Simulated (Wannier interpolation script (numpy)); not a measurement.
# The intrinsic anomalous Hall effect of FeCo

FeCo, cubic, space group Pm3̄m (No. 221); a = 2.857 Å. The ferromagnetic state has a spin moment of 4.64 μB a primitive cell. PBE with spin–orbit coupling in Quantum ESPRESSO, Wannier interpolation from 4 × 4 × 4 to 108 × 108 × 108 k-points, with Fermi occupations at 300 K. Moments lie along a cube edge. Positive values count along the magnetisation (the majority spins point the other way).

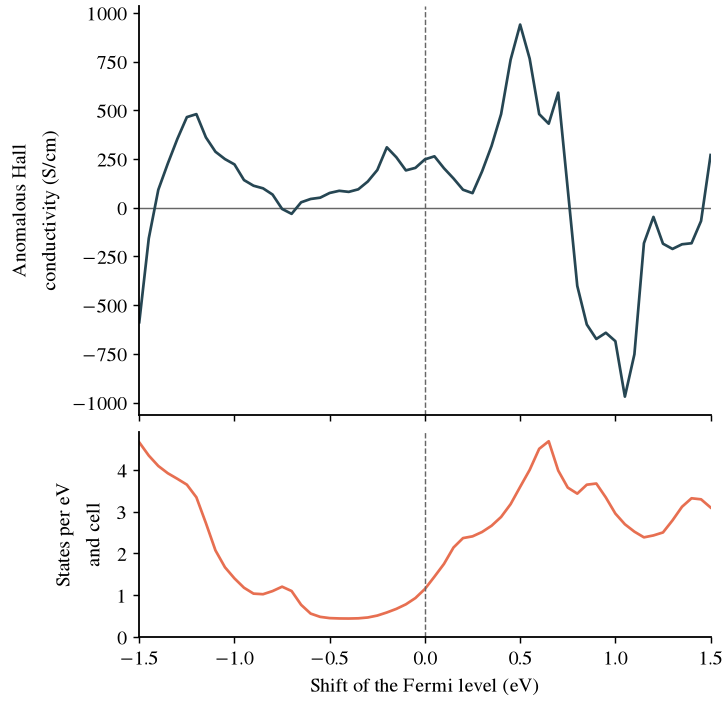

## Exercises

1. What anomalous Hall conductivity does the plot give for the neutral crystal?
2. Where does the curve lie farthest from zero?
3. Would a small change of filling matter?

## Answers

1. 248 S/cm.
2. At +1.05 eV, where it reaches −970 S/cm.
3. Somewhat: within ±0.1 eV the value runs from 192 to 264 S/cm.

Other potentials or Wannier functions can move such values by a tenth or more. Small kinks in the curve can come from the finite mesh. The horizontal axis shifts the Fermi level through fixed bands, a rough stand-in for doping or alloying. What impurities add to the effect isn't part of this sum.

Values given without a source come from calculations.

Wall times in the study that this comes from, which may hold more runs than are used here (PBE, spin-orbit, FeCo, 2 atoms, cutoff 979.6 eV), on shared hosts:

| program | run | k-mesh | hardware | wall time |
| --- | --- | --- | --- | --- |
| Quantum ESPRESSO's pw.x | SCF | 6×6×6 | 8 MPI ranks of Arm Neoverse V2 | 15 s |
| Quantum ESPRESSO's pw.x | states at fixed density | 4×4×4 | 8 MPI ranks of Arm Neoverse V2 | 25 s |
| Wannier interpolation script | sums over meshes up to 108×108×108 | 4×4×4 | 8 threads of Arm Neoverse V2 | 68 s |

Each time is that of one step. Some steps read the files of earlier runs, which need not all be listed here.
